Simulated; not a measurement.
# 1H-MoSe₂ monolayer compressed by 4 %: density of states by element and shell

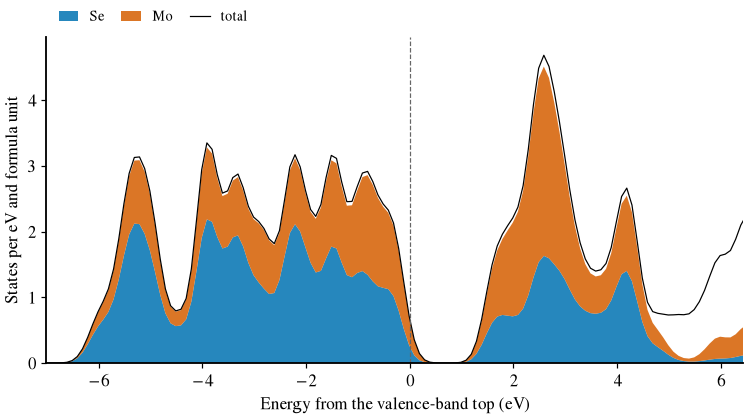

1H-MoSe₂ monolayer compressed by 4 %; a = 3.160 Å in the plane. Calculated with the PBEsol functional (a plane-wave cutoff of 420 eV and 12 × 12 × 1 k-points). The curves are smoothed (Gaussian, σ = 0.16 eV). Zero is the top of the valence band. Much of the empty weight without a curve is what the projection leaves unassigned; the run counts them as Mo 5p, though other empty shells have a part in them.

At the top of the valence band, within 1 eV of its edge, the states are a mix of Mo 4d (52 %) and Se 4p (44 %). A gap of 1.4 eV follows; the lowest empty states (up to 1.5 eV above the edge) are mostly Mo 4d (61 %) with Se 4p (33 %). The tallest filled peak in the plot stands near −3.9 eV and is a mix of Se 4p (59 %) and Mo 4d (29 %). The upper valence band spans 6.4 eV and holds 14 electrons per formula unit.

PBEsol as a rule gives too small a gap.

The run (SCF, states at listed k-points and DOS, PBEsol, MoSe2, 3 atoms, k-mesh 12×12×1, cutoff 420 eV) took 22 s on 4 threads of Intel Xeon at 2.50GHz (Skylake/Cascade Lake), shared host.
